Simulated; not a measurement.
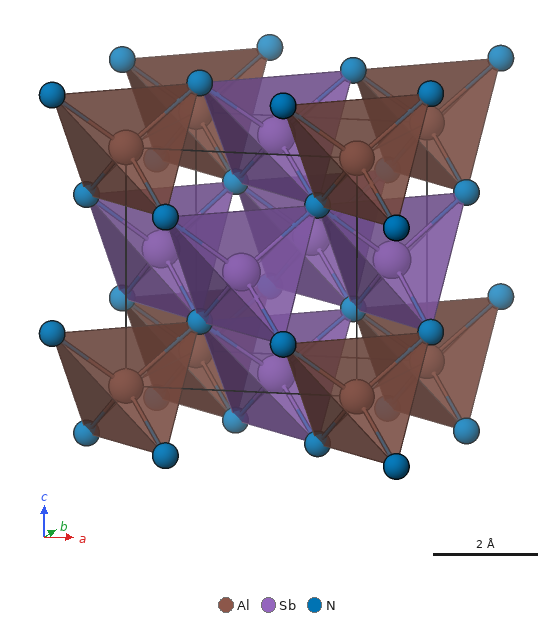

*The structure as given in the input (polyhedral view of the cell of the calculation, seen slightly off an axis; polyhedra are completed across the faces of the cell).*

**Geometry relaxation, with input and output: AlSb₃N₄ (part 1 of 2)**

AlSb₃N₄ (8 atoms in the cell), computed with DFT PBEsol, scalar-relativistic, plane waves, PAW, no spin polarisation.

The structure was made by swapping elements on the sites of another compound; it need not be a known phase. It belongs to a series of runs on one base structure; here: Ga -> Sb on all its sites, cell and atoms relaxed.

### The program's output
```
Engine: dft, aarch64-unknown-linux-gnu
Pseudopotentials: kind: paw
Pseudopotential: Al, paw, valence charge 3, recommended cutoff 420 eV (normal), Al.paw
Pseudopotential: Sb, paw, valence charge 15, recommended cutoff 420 eV (normal), Sb.paw
Pseudopotential: N, paw, valence charge 5, recommended cutoff 420 eV (normal), N.paw
Functional definition: PBEsol
  exchange = pbesol_x
  correlation = pbesol_c
Crystal: 8 atoms, lattice volume = 100.829 Å³
Basis set: ecut = 420 eV, 1935 PW (Γ), exchange–correlation on 64×64×64 points (8 copies of the dense FFT grid, shifted against one another)
Bands: 42, of which v1, the nominal top of the filled ones, is band 34 counted from 1 (33 counted from 0)
Symmetry: 24 space group operations
Space group: P-43m (ITA 215), of the structure as read, at distance tolerance 4.7e-5 Å
k-points: 10 of 64 (time reversal used)
Non-local potential: Al, projectors of the file, l = 0: 2, l = 1: 2, l = 2: 1
Non-local potential: Sb, projectors of the file, l = 0: 2, l = 1: 2, l = 2: 2, l = 3: 2
Non-local potential: N, projectors of the file, l = 0: 2, l = 1: 2, l = 2: 1
PAW form: soft (Blöchl's): semilocal exchange-correlation on the pseudo side does not see the compensation charge
PAW frozen core: Al, regenerated for the run's functional, and the local potential with it (the file was generated under x = pbe(κ = 0.804, μ = 0.2195149727645171), c = pbe(β = 0.06672455060314922))
PAW frozen core: Sb, regenerated for the run's functional, and the local potential with it (the file was generated under x = pbe(κ = 0.804, μ = 0.2195149727645171), c = pbe(β = 0.06672455060314922))
PAW frozen core: N, regenerated for the run's functional, and the local potential with it (the file was generated under x = pbe(κ = 0.804, μ = 0.2195149727645171), c = pbe(β = 0.06672455060314922))
PAW one-centre angular grid: Al, 110 points (default); XC on 64 Gauss nodes
PAW one-centre angular grid: Sb, 590 points (default); XC on 64 Gauss nodes
PAW one-centre angular grid: N, 110 points (default); XC on 64 Gauss nodes
Initial density: superposition of atomic densities (neutral atoms: chi_scale 0, normalization atom), corrected by the library's trained network
Initial wavefunctions: pseudopotential atomic-orbital guess
Functional: x = pbesol(κ = 0.804, μ = 0.12345679012345678), c = pbesol(β = 0.046)
SCF iter   1: F=—  HF=-21255.215862 eV  |F-HF|=—  |Δ(HF+E_count)|=         —  Δρ=1.83e-2  dr2=4.68e-1  ethr=1.77e-3  ⟨swp⟩=6.4  Hψ=1780  notcnv=0  defer=1
preconditioner: auto → Resta (q_TF=auto, 2.555 Å⁻¹)  ε∞=4.8  [insulator: Δε(μ)=0.148 eV  Ē_g=11.642 eV  σ=0.100 eV  W_gap=0.64  n_scr=26 (ndim 8)  ℏωp=22.8 eV  f_vac=0.003  D(μ)=0.69/eV (n_scr^D=0)  ε∞_Penn≈4.8]
SCF iter   2: F=—  HF=-21255.124436 eV  |F-HF|=—  |Δ(HF+E_count)|=   9.14e-2  Δρ=8.87e-3  dr2=1.21e-1  ethr=6.89e-4  ⟨swp⟩=1.9  Hψ=544  notcnv=0  defer=23
SCF iter   3: F=—  HF=-21255.103033 eV  |F-HF|=—  |Δ(HF+E_count)|=   2.14e-2  Δρ=2.07e-3  dr2=4.23e-3  ethr=1.78e-4  ⟨swp⟩=2.0  Hψ=582  notcnv=0  defer=23
SCF iter   4: F=—  HF=-21255.103271 eV  |F-HF|=—  |Δ(HF+E_count)|=   2.39e-4  Δρ=4.16e-4  dr2=1.54e-4  ethr=6.21e-6  ⟨swp⟩=2.2  Hψ=579  notcnv=0  defer=23
SCF iter   5: F=—  HF=-21255.103279 eV  |F-HF|=—  |Δ(HF+E_count)|=   7.71e-6  Δρ=1.09e-4  dr2=1.30e-5  ethr=2.27e-7  ⟨swp⟩=2.0  Hψ=584  notcnv=0  defer=23
SCF iter   6: F=—  HF=-21255.103313 eV  |F-HF|=—  |Δ(HF+E_count)|=   3.44e-5  Δρ=2.10e-5  dr2=5.18e-7  ethr=1.91e-8  ⟨swp⟩=2.0  Hψ=541  notcnv=0  defer=23
SCF iter   7: F=-21255.103313 eV  HF=-21255.103313 eV  |F-HF|=1.39e-8  |Δ(HF+E_count)|=   1.01e-7  Δρ=4.05e-6  dr2=1.59e-8  ethr=1.47e-10  ⟨swp⟩=11.1  Hψ=2002  notcnv=0
SCF 1 converged in 7 iterations: F = -21255.103313 eV  dr2 = 1.59e-8
  greatest PAW one-centre occupation: 0.998 electrons in one spin orbital (limit 2), on the Sb atom at site 2 (counted from 0), in its partial waves of l = 2
relax step   1: F+E_penalty+E_count = -21255.10331333 eV  Δ(F+E_penalty+E_count) = +0.000e0 eV  max|allowed force component| = 1.472e0 eV/Å  Δτ_max = 0.0000 Å  P = +42.416 GPa  Ω = 100.829 Å³  (7 SCF iters, dr2 threshold 1.00e-7 eV, accepted)
Crystal: 8 atoms, lattice volume = 115.963 Å³
Basis set: ecut = 420 eV, 2301 PW (Γ), exchange–correlation on 64×64×64 points (8 copies of the dense FFT grid, shifted against one another)
Initial density: handed on by an earlier stage of this run
Initial wavefunctions: those handed on with the density
iter 1 solved again at ethr=1.16e-3 eV; its pass at ethr=3.10e-3 eV (dr2=7.91e-1 eV) is discarded
SCF iter   1: F=—  HF=-21258.215908 eV  |F-HF|=—  |Δ(HF+E_count)|=         —  Δρ=2.63e-2  dr2=8.14e-1  ethr=1.16e-3  ⟨swp⟩=1.2  Hψ=2395  notcnv=0
preconditioner: auto → Resta (q_TF=auto, 2.496 Å⁻¹)  ε∞=5.2  [insulator: Δε(μ)=0.125 eV  Ē_g=10.425 eV  σ=0.100 eV  W_gap=0.52  n_scr=26 (ndim 8)  ℏωp=21.3 eV  f_vac=0.003  D(μ)=3.52/eV (n_scr^D=26)  ε∞_Penn≈5.2]
SCF iter   2: F=—  HF=-21258.062757 eV  |F-HF|=—  |Δ(HF+E_count)|=   1.53e-1  Δρ=1.06e-2  dr2=1.25e-1  ethr=1.16e-3  ⟨swp⟩=2.0  Hψ=602  notcnv=0
preconditioner: auto → Kerker (q_TF=auto, 2.496 Å⁻¹)  [metal: Δε(μ)=0.094 eV  Ē_g=10.486 eV  σ=0.100 eV  W_gap=0.48  n_scr=26 (ndim 8)  ℏωp=21.3 eV  f_vac=0.002  D(μ)=4.08/eV (n_scr^D=26)]
SCF iter   3: F=—  HF=-21258.042817 eV  |F-HF|=—  |Δ(HF+E_count)|=   1.99e-2  Δρ=2.71e-3  dr2=8.11e-3  ethr=1.83e-4  ⟨swp⟩=2.0  Hψ=579  notcnv=0
SCF iter   4: F=—  HF=-21258.043043 eV  |F-HF|=—  |Δ(HF+E_count)|=   2.27e-4  Δρ=6.34e-4  dr2=5.97e-4  ethr=1.19e-5  ⟨swp⟩=1.2  Hψ=422  notcnv=0
SCF iter   5: F=—  HF=-21258.043451 eV  |F-HF|=—  |Δ(HF+E_count)|=   4.08e-4  Δρ=1.90e-4  dr2=5.02e-5  ethr=8.79e-7  ⟨swp⟩=2.5  Hψ=606  notcnv=0
SCF iter   6: F=—  HF=-21258.043457 eV  |F-HF|=—  |Δ(HF+E_count)|=   6.46e-6  Δρ=5.34e-5  dr2=5.12e-6  ethr=7.39e-8  ⟨swp⟩=3.0  Hψ=799  notcnv=0
SCF iter   7: F=-21258.043457 eV  HF=-21258.043457 eV  |F-HF|=4.38e-7  |Δ(HF+E_count)|=   1.18e-7  Δρ=1.69e-5  dr2=6.67e-7  ethr=1.18e-9  ⟨swp⟩=7.7  Hψ=1868  notcnv=0
SCF 2 converged in 7 iterations: F = -21258.043457 eV  dr2 = 6.67e-7
  greatest PAW one-centre occupation: 0.997 electrons in one spin orbital (limit 2), on the Sb atom at site 1 (counted from 0), in its partial waves of l = 2
relax step   2: F+E_penalty+E_count = -21258.04345697 eV  Δ(F+E_penalty+E_count) = -2.940e0 eV  max|allowed force component| = 7.603e-1 eV/Å  Δτ_max = 0.0697 Å  P = +12.300 GPa  Ω = 115.963 Å³  energy of the carried Pulay correction = -3.825e-2 eV  (7 SCF iters, dr2 threshold 8.00e-7 eV, accepted)
Crystal: 8 atoms, lattice volume = 124.306 Å³
Basis set: ecut = 420 eV, 2469 PW (Γ), exchange–correlation on 64×64×64 points (8 copies of the dense FFT grid, shifted against one another)
iter 1 solved again at ethr=1.59e-4 eV; its pass at ethr=3.10e-3 eV (dr2=1.08e-1 eV) is discarded
SCF iter   1: F=—  HF=-21258.672857 eV  |F-HF|=—  |Δ(HF+E_count)|=         —  Δρ=1.01e-2  dr2=1.13e-1  ethr=1.59e-4  ⟨swp⟩=1.1  Hψ=1990  notcnv=0
preconditioner: auto → Kerker (q_TF=auto, 2.467 Å⁻¹)  [metal: Δε(μ)=0.005 eV  Ē_g=9.855 eV  σ=0.100 eV  W_gap=0.03  n_scr=26 (ndim 8)  ℏωp=20.5 eV  f_vac=0.002  D(μ)=5.19/eV (n_scr^D=32)]
SCF iter   2: F=—  HF=-21258.657059 eV  |F-HF|=—  |Δ(HF+E_count)|=   1.58e-2  Δρ=5.52e-3  dr2=3.57e-2  ethr=1.59e-4  ⟨swp⟩=1.5  Hψ=426  notcnv=0
SCF iter   3: F=—  HF=-21258.651001 eV  |F-HF|=—  |Δ(HF+E_count)|=   6.06e-3  Δρ=1.09e-3  dr2=2.15e-3  ethr=5.26e-5  ⟨swp⟩=2.0  Hψ=551  notcnv=0
SCF iter   4: F=—  HF=-21258.651049 eV  |F-HF|=—  |Δ(HF+E_count)|=   4.80e-5  Δρ=2.89e-4  dr2=1.33e-4  ethr=3.16e-6  ⟨swp⟩=1.5  Hψ=445  notcnv=0
SCF iter   5: F=—  HF=-21258.651500 eV  |F-HF|=—  |Δ(HF+E_count)|=   4.51e-4  Δρ=1.03e-4  dr2=1.54e-5  ethr=1.95e-7  ⟨swp⟩=2.1  Hψ=610  notcnv=0
SCF iter   6: F=—  HF=-21258.651498 eV  |F-HF|=—  |Δ(HF+E_count)|=   2.05e-6  Δρ=2.29e-5  dr2=1.12e-6  ethr=2.27e-8  ⟨swp⟩=2.0  Hψ=564  notcnv=0
SCF iter   7: F=-21258.651498 eV  HF=-21258.651498 eV  |F-HF|=9.05e-8  |Δ(HF+E_count)|=   2.04e-8  Δρ=8.62e-6  dr2=1.21e-7  ethr=1.18e-9  ⟨swp⟩=6.5  Hψ=1638  notcnv=0
SCF 3 converged in 7 iterations: F = -21258.651498 eV  dr2 = 1.21e-7
  greatest PAW one-centre occupation: 0.997 electrons in one spin orbital (limit 2), on the Sb atom at site 2 (counted from 0), in its partial waves of l = 2
relax step   3: F+E_penalty+E_count = -21258.65149779 eV  Δ(F+E_penalty+E_count) = -6.080e-1 eV  max|allowed force component| = 4.205e-1 eV/Å  Δτ_max = 0.0558 Å  P = +2.619 GPa  Ω = 124.306 Å³  energy of the carried Pulay correction = -5.716e-2 eV  (7 SCF iters, dr2 threshold 8.00e-7 eV, accepted)
Crystal: 8 atoms, lattice volume = 127.739 Å³
Basis set: ecut = 420 eV, 2517 PW (Γ), exchange–correlation on 64×64×64 points (8 copies of the dense FFT grid, shifted against one another)
iter 1 solved again at ethr=4.95e-5 eV; its pass at ethr=3.10e-3 eV (dr2=3.36e-2 eV) is discarded
SCF iter   1: F=—  HF=-21258.760740 eV  |F-HF|=—  |Δ(HF+E_count)|=         —  Δρ=4.93e-3  dr2=3.37e-2  ethr=4.95e-5  ⟨swp⟩=1.0  Hψ=1964  notcnv=0
preconditioner: auto → Kerker (q_TF=auto, 2.456 Å⁻¹)  [metal: Δε(μ)=0.066 eV  Ē_g=9.567 eV  σ=0.100 eV  W_gap=0.36  n_scr=26 (ndim 8)  ℏωp=20.3 eV  f_vac=0.001  D(μ)=5.59/eV (n_scr^D=56)]
SCF iter   2: F=—  HF=-21258.756095 eV  |F-HF|=—  |Δ(HF+E_count)|=   4.65e-3  Δρ=2.87e-3  dr2=1.47e-2  ethr=4.95e-5  ⟨swp⟩=1.3  Hψ=423  notcnv=0
SCF iter   3: F=—  HF=-21258.752551 eV  |F-HF|=—  |Δ(HF+E_count)|=   3.54e-3  Δρ=4.71e-4  dr2=5.03e-4  ethr=2.16e-5  ⟨swp⟩=2.0  Hψ=555  notcnv=0
SCF iter   4: F=—  HF=-21258.751777 eV  |F-HF|=—  |Δ(HF+E_count)|=   7.74e-4  Δρ=1.16e-4  dr2=2.96e-5  ethr=7.39e-7  ⟨swp⟩=2.0  Hψ=541  notcnv=0
SCF iter   5: F=—  HF=-21258.751774 eV  |F-HF|=—  |Δ(HF+E_count)|=   2.50e-6  Δρ=3.34e-5  dr2=1.59e-6  ethr=4.36e-8  ⟨swp⟩=2.2  Hψ=615  notcnv=0
SCF iter   6: F=-21258.751774 eV  HF=-21258.751774 eV  |F-HF|=3.39e-8  |Δ(HF+E_count)|=   7.89e-8  Δρ=8.86e-6  dr2=1.63e-7  ethr=1.18e-9  ⟨swp⟩=7.0  Hψ=1687  notcnv=0
SCF 4 converged in 6 iterations: F = -21258.751774 eV  dr2 = 1.63e-7
relax step   4: F+E_penalty+E_count = -21258.75177432 eV  Δ(F+E_penalty+E_count) = -1.003e-1 eV  max|allowed force component| = 6.375e-2 eV/Å  Δτ_max = 0.0502 Å  P = -0.946 GPa  Ω = 127.739 Å³  energy of the carried Pulay correction = -6.454e-2 eV  (6 SCF iters, dr2 threshold 8.00e-7 eV, accepted)
Crystal: 8 atoms, lattice volume = 126.562 Å³
iter 1 solved again at ethr=1.31e-5 eV; its pass at ethr=3.10e-3 eV (dr2=8.92e-3 eV) is discarded
SCF iter   1: F=—  HF=-21258.762408 eV  |F-HF|=—  |Δ(HF+E_count)|=         —  Δρ=2.34e-3  dr2=9.79e-3  ethr=1.31e-5  ⟨swp⟩=2.5  Hψ=1776  notcnv=0
preconditioner: auto → Kerker (q_TF=auto, 2.460 Å⁻¹)  [metal: Δε(μ)=0.064 eV  Ē_g=9.602 eV  σ=0.100 eV  W_gap=0.34  n_scr=26 (ndim 8)  ℏωp=20.3 eV  f_vac=0.000  D(μ)=6.27/eV (n_scr^D=56)]
SCF iter   2: F=—  HF=-21258.760866 eV  |F-HF|=—  |Δ(HF+E_count)|=   1.54e-3  Δρ=1.22e-3  dr2=3.27e-3  ethr=1.31e-5  ⟨swp⟩=1.0  Hψ=420  notcnv=0
SCF iter   3: F=—  HF=-21258.760097 eV  |F-HF|=—  |Δ(HF+E_count)|=   7.69e-4  Δρ=1.97e-4  dr2=1.24e-4  ethr=4.81e-6  ⟨swp⟩=2.0  Hψ=535  notcnv=0
SCF iter   4: F=—  HF=-21258.759219 eV  |F-HF|=—  |Δ(HF+E_count)|=   8.79e-4  Δρ=6.11e-5  dr2=7.98e-6  ethr=1.82e-7  ⟨swp⟩=2.0  Hψ=558  notcnv=0
iter 5 did not close the SCF: its close was put off for the readings that it lacked (scf_convergence_deferred on its scf_iter line)
SCF iter   5: F=-21258.759217 eV  HF=-21258.759217 eV  |F-HF|=3.63e-7  |Δ(HF+E_count)|=   1.66e-6  Δρ=2.03e-5  dr2=5.57e-7  ethr=1.17e-8  ⟨swp⟩=3.1  Hψ=751  notcnv=0
SCF iter   6: F=-21258.759217 eV  HF=-21258.759217 eV  |F-HF|=3.23e-8  |Δ(HF+E_count)|=   1.35e-7  Δρ=6.32e-6  dr2=9.58e-8  ethr=8.19e-10  ⟨swp⟩=2.9  Hψ=1560  notcnv=0
SCF 5 converged in 6 iterations: F = -21258.759217 eV  dr2 = 9.58e-8
relax step   5: F+E_penalty+E_count = -21258.75921691 eV  Δ(F+E_penalty+E_count) = -7.443e-3 eV  max|allowed force component| = 1.646e-2 eV/Å  Δτ_max = 0.0111 Å  P = +0.147 GPa  Ω = 126.562 Å³  energy of the carried Pulay correction = -6.203e-2 eV  (6 SCF iters, dr2 threshold 8.00e-7 eV, accepted)
Basis set: ecut = 420 eV, 2517 PW (Γ), exchange–correlation on 72×72×72 points (8 copies of the dense FFT grid, shifted against one another)
Initial wavefunctions: pseudopotential atomic-orbital guess (no wavefunctions were taken with the density)
iter 1 solved again at ethr=2.15e-6 eV; its pass at ethr=3.10e-3 eV (dr2=1.46e-3 eV) is discarded
SCF iter   1: F=—  HF=-21258.928768 eV  |F-HF|=—  |Δ(HF+E_count)|=         —  Δρ=1.94e-3  dr2=1.36e-3  ethr=2.15e-6  ⟨swp⟩=2.2  Hψ=2633  notcnv=0
preconditioner: auto → Kerker (q_TF=auto, 2.460 Å⁻¹)  [metal: Δε(μ)=0.060 eV  Ē_g=9.589 eV  σ=0.100 eV  W_gap=0.33  n_scr=26 (ndim 8)  ℏωp=20.3 eV  f_vac=0.000  D(μ)=6.21/eV (n_scr^D=56)]
SCF iter   2: F=—  HF=-21258.929184 eV  |F-HF|=—  |Δ(HF+E_count)|=   4.16e-4  Δρ=9.29e-4  dr2=2.05e-4  ethr=2.00e-6  ⟨swp⟩=2.4  Hψ=564  notcnv=0
SCF iter   3: F=—  HF=-21258.929433 eV  |F-HF|=—  |Δ(HF+E_count)|=   2.49e-4  Δρ=1.41e-4  dr2=7.04e-6  ethr=3.01e-7  ⟨swp⟩=2.0  Hψ=615  notcnv=0
SCF iter   4: F=—  HF=-21258.929596 eV  |F-HF|=—  |Δ(HF+E_count)|=   1.63e-4  Δρ=7.58e-6  dr2=8.05e-8  ethr=1.03e-8  ⟨swp⟩=2.0  Hψ=555  notcnv=0
SCF iter   5: F=—  HF=-21258.929596 eV  |F-HF|=—  |Δ(HF+E_count)|=   1.22e-8  Δρ=2.28e-6  dr2=1.43e-8  ethr=1.18e-10  ⟨swp⟩=3.0  Hψ=805  notcnv=0
SCF iter   6: F=-21258.929596 eV  HF=-21258.929596 eV  |F-HF|=1.07e-9  |Δ(HF+E_count)|=   3.00e-9  Δρ=7.25e-7  dr2=1.53e-9  ethr=1.18e-11  ⟨swp⟩=4.7  Hψ=1351  notcnv=0
SCF 6 converged in 6 iterations: F = -21258.929596 eV  dr2 = 1.53e-9
relax step   6: F+E_penalty+E_count = -21258.92959631 eV  Δ(F+E_penalty+E_count) = -1.704e-1 eV  max|allowed force component| = 2.351e-2 eV/Å  Δτ_max = 0.0000 Å  P = +1.704 GPa  Ω = 126.562 Å³  stress off target by 1.70e0 GPa  SCF on the basis re-selected at this cell (its energy is not comparable with the rows above)  (6 SCF iters)
basis re-selected at this cell: Δ(F+E_penalty+E_count) = -1.704e-1 eV, ΔP = +1.557 GPa vs the last step (what re-selecting the basis moved, of the pressure what is left beyond the Pulay correction that the steps carried, after the strain that the cell walked since its last selection, with what the two solves' SCF thresholds leave and, on support functions, any second-order correction that the steps lacked; it is no measure of the basis error at this ecutwfc). The dense FFT grid was sized anew with the basis: this SCF ran on 36×36×36 points, the steps before it on 32×32×32, so part of this shift can come from that change (see relax.cell in the input reference). This SCF's stress stands 1.70e0 GPa from its target on what of the cell is left free (relax.cell.stress_tol is 5.00e-1 GPa) and its largest allowed force component is 2.35e-2 eV/Å (relax.f_tol is 5.00e-2 eV/Å): not within both, so this SCF does not close the relaxation
Crystal: 8 atoms, lattice volume = 128.565 Å³
iter 1 solved again at ethr=1.38e-5 eV; its pass at ethr=3.10e-3 eV (dr2=9.35e-3 eV) is discarded
SCF iter   1: F=—  HF=-21258.938376 eV  |F-HF|=—  |Δ(HF+E_count)|=         —  Δρ=2.52e-3  dr2=1.04e-2  ethr=1.38e-5  ⟨swp⟩=2.0  Hψ=1864  notcnv=0
preconditioner: auto → Kerker (q_TF=auto, 2.454 Å⁻¹)  [metal: Δε(μ)=0.073 eV  Ē_g=9.481 eV  σ=0.100 eV  W_gap=0.39  n_scr=26 (ndim 8)  ℏωp=20.2 eV  f_vac=0.000  D(μ)=5.90/eV (n_scr^D=56)]
SCF iter   2: F=—  HF=-21258.936714 eV  |F-HF|=—  |Δ(HF+E_count)|=   1.66e-3  Δρ=1.23e-3  dr2=2.83e-3  ethr=1.38e-5  ⟨swp⟩=1.1  Hψ=422  notcnv=0
SCF iter   3: F=—  HF=-21258.936138 eV  |F-HF|=—  |Δ(HF+E_count)|=   5.76e-4  Δρ=2.17e-4  dr2=9.53e-5  ethr=4.16e-6  ⟨swp⟩=2.0  Hψ=527  notcnv=0
SCF iter   4: F=—  HF=-21258.936281 eV  |F-HF|=—  |Δ(HF+E_count)|=   1.44e-4  Δρ=7.31e-5  dr2=8.93e-6  ethr=1.40e-7  ⟨swp⟩=2.1  Hψ=586  notcnv=0
SCF iter   5: F=—  HF=-21258.936281 eV  |F-HF|=—  |Δ(HF+E_count)|=   1.74e-7  Δρ=2.42e-5  dr2=9.92e-7  ethr=1.31e-8  ⟨swp⟩=3.0  Hψ=808  notcnv=0
SCF iter   6: F=-21258.936281 eV  HF=-21258.936281 eV  |F-HF|=1.07e-7  |Δ(HF+E_count)|=   7.95e-8  Δρ=9.63e-6  dr2=1.81e-7  ethr=1.18e-9  ⟨swp⟩=5.8  Hψ=1611  notcnv=0
SCF 7 converged in 6 iterations: F = -21258.936281 eV  dr2 = 1.81e-7
relax step   7: F+E_penalty+E_count = -21258.93628074 eV  Δ(F+E_penalty+E_count) = -6.684e-3 eV  max|allowed force component| = 5.316e-3 eV/Å  Δτ_max = 0.0023 Å  P = +0.061 GPa  Ω = 128.565 Å³  energy of the carried Pulay correction = -4.502e-3 eV  (6 SCF iters, dr2 threshold 8.00e-7 eV, accepted)
iter 1 solved again at ethr=4.01e-7 eV; its pass at ethr=3.10e-3 eV (dr2=2.72e-4 eV) is discarded
SCF iter   1: F=—  HF=-21258.940241 eV  |F-HF|=—  |Δ(HF+E_count)|=         —  Δρ=7.02e-5  dr2=1.66e-6  ethr=4.01e-7  ⟨swp⟩=3.0  Hψ=2681  notcnv=0
preconditioner: auto → Kerker (q_TF=auto, 2.454 Å⁻¹)  [metal: Δε(μ)=0.085 eV  Ē_g=9.494 eV  σ=0.100 eV  W_gap=0.45  n_scr=26 (ndim 8)  ℏωp=20.2 eV  f_vac=0.000  D(μ)=5.81/eV (n_scr^D=56)]
SCF iter   2: F=—  HF=-21258.940391 eV  |F-HF|=—  |Δ(HF+E_count)|=   1.50e-4  Δρ=3.54e-5  dr2=4.34e-7  ethr=2.43e-9  ⟨swp⟩=2.7  Hψ=761  notcnv=0
SCF iter   3: F=—  HF=-21258.940391 eV  |F-HF|=—  |Δ(HF+E_count)|=   4.59e-7  Δρ=4.83e-6  dr2=2.34e-8  ethr=6.38e-10  ⟨swp⟩=2.0  Hψ=615  notcnv=0
iter 4 did not close the SCF: its close was put off for the readings that it lacked (scf_convergence_deferred on its scf_iter line)
SCF iter   4: F=-21258.940391 eV  HF=-21258.940391 eV  |F-HF|=2.37e-9  |Δ(HF+E_count)|=   1.67e-9  Δρ=1.63e-6  dr2=4.89e-9  ethr=3.45e-11  ⟨swp⟩=2.0  Hψ=598  notcnv=0
iter 5 did not close the SCF: its close was put off for the readings that it lacked (scf_convergence_deferred on its scf_iter line)
SCF iter   5: F=-21258.940391 eV  HF=-21258.940391 eV  |F-HF|=5.71e-10  |Δ(HF+E_count)|=  6.55e-11  Δρ=7.89e-7  dr2=1.26e-9  ethr=7.18e-12  ⟨swp⟩=1.0  Hψ=420  notcnv=0
SCF iter   6: F=-21258.940391 eV  HF=-21258.940391 eV  |F-HF|=7.28e-12  |Δ(HF+E_count)|=  2.55e-11  Δρ=1.50e-7  dr2=2.56e-11  ethr=1.85e-12  ⟨swp⟩=2.1  Hψ=1238  notcnv=0
SCF 8 converged in 6 iterations: F = -21258.940391 eV  dr2 = 2.56e-11
relax step   8: F+E_penalty+E_count = -21258.94039146 eV  Δ(F+E_penalty+E_count) = -4.111e-3 eV  max|allowed force component| = 5.379e-3 eV/Å  Δτ_max = 0.0000 Å  P = +0.066 GPa  Ω = 128.565 Å³  stress off target by 6.64e-2 GPa  SCF on the basis re-selected at this cell (its energy is not comparable with the rows above)  (6 SCF iters)
```

Run time: the PBEsol cell relaxation behind this (8 atoms in its input) needed 20 s (wall time) on 2 threads of Arm Neoverse V2, with a peak memory of 0.38 GiB. Command: `dft run input.yaml --threads 2 --pin off --max-ram 5120MiB --backend cpu --events-out ev --progress --plain --runs-dir out`. The host was shared, and the program was a development build.
